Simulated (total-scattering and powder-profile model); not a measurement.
# Preferred orientation in the powder pattern of BaAg₂GeS₄

BaAg₂GeS₄, tetragonal, space group I4̄2m (No. 121); a = 6.828 Å and c = 8.017 Å. The lines were simulated for Co Kα₁ and Kα₂ radiation, once for crystallites that point in all directions alike and once for a sample with a preferred orientation. Lines that stand closer than their width are drawn as one, and each pattern is scaled to its own strongest.

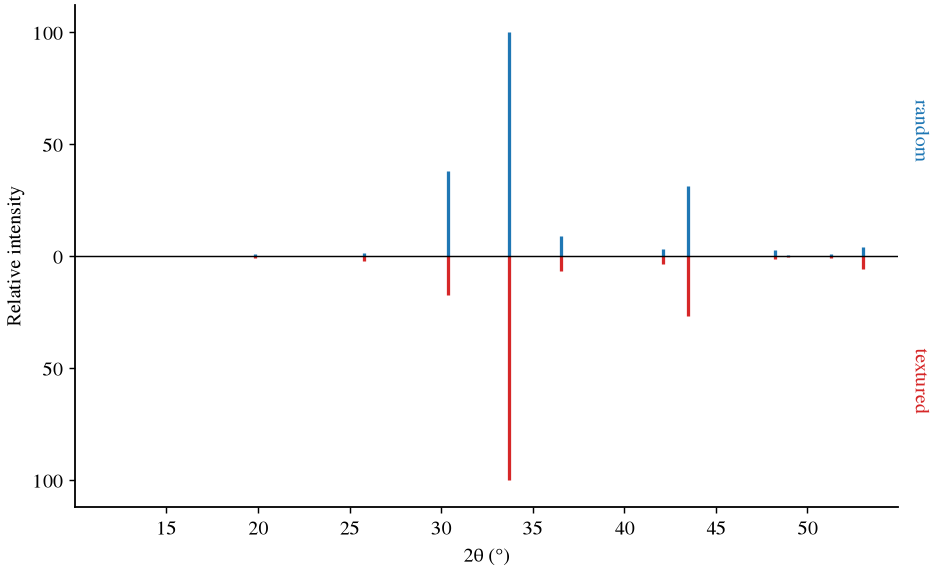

The clearest sign is the peak at 30.4°, (200): 38 % of the strongest in the random powder, 17 % in the textured one. The texture follows the March–Dollase function with parameter 1.5, over 1: crystallites lie mostly with (110) planes standing on the sample's surface, as needles do, and reflections of planes near to (110) lose. All lines stay in place. Only the intensities mislead, for instance when they are used to find atomic positions or phase fractions.
